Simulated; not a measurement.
# BaSi₂: electrical resistivity against temperature

BaSi₂, trigonal, space group P3̄m1 (No. 164), with a = 4.032 Å and c = 5.214 Å. Computed with PBEsol: phonons by linear response on 3 × 3 × 3 wavevectors and couplings interpolated to a 24 × 24 × 16 mesh, at the computed lattice constants.

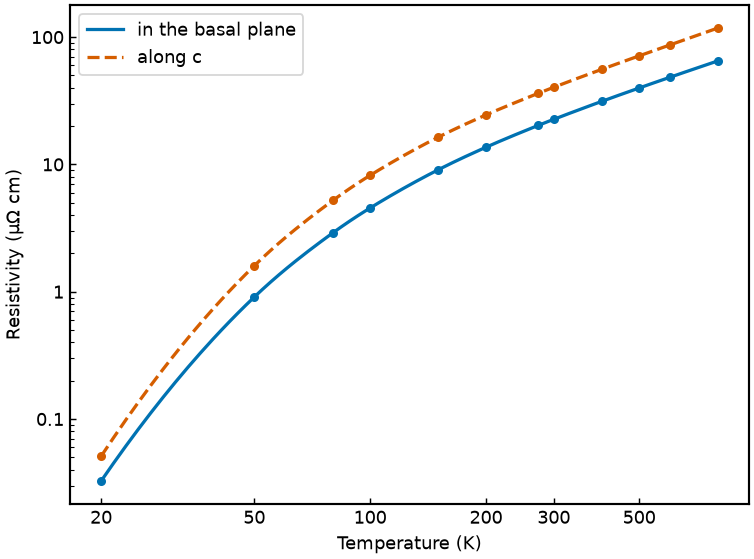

At 300 K scattering by phonons gives 22.6 μΩ cm in the basal plane and 40.4 μΩ cm along c. Above room temperature the resistivity in the basal plane rises as T to the power 1.08, almost in proportion to T. Between the two finest meshes of electron states the mean over directions at 300 K still changes by 7 %. Impurities, defects and surfaces, which add to the resistivity of a real sample, are left out.

Measured cost: 83 s on 1 × NVIDIA GB200 (shared by up to 2 runs) with 16 threads of Arm Neoverse V2, shared host (DFPT phonons and electron-phonon coupling, PBEsol, BaSi2, 3 atoms, k-mesh 15×15×9, cutoff 420 eV, q-mesh 3×3×3, dense mesh 24×24×16).
